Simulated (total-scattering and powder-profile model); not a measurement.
# Ripples and resolution in the pair distribution function of NaMgF₃

NaMgF₃ (space group Pm3̄m, No. 221), a = 3.951 Å (computed by DFT). G(r) was computed from the structure for neutrons, with the data cut at Q = 8, 25 and 35 Å⁻¹.

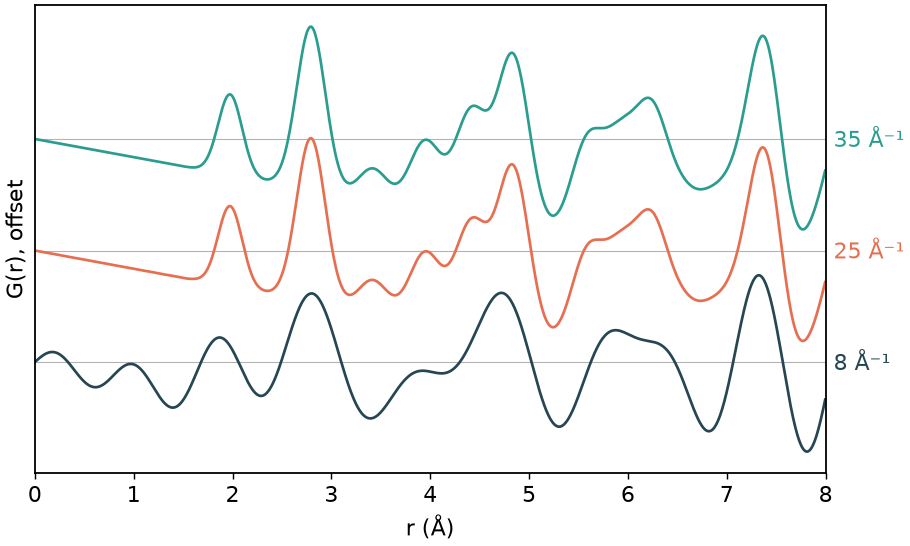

Two distances can be told apart only if they differ by about π/Q_max, which is 0.39 Å at 8 Å⁻¹ and 0.09 Å at 35 Å⁻¹. Thermal motion sets another limit: the pairs at the first distance alone give a peak about 0.29 Å wide, however far the data go. The cut also leaves ripples around every peak, with a period of about 2π/Q_max, 0.79 Å in the lowest curve. They are no distances, though they look like small peaks. Whether NaMgF₃ takes this structure at room conditions isn't tested here.
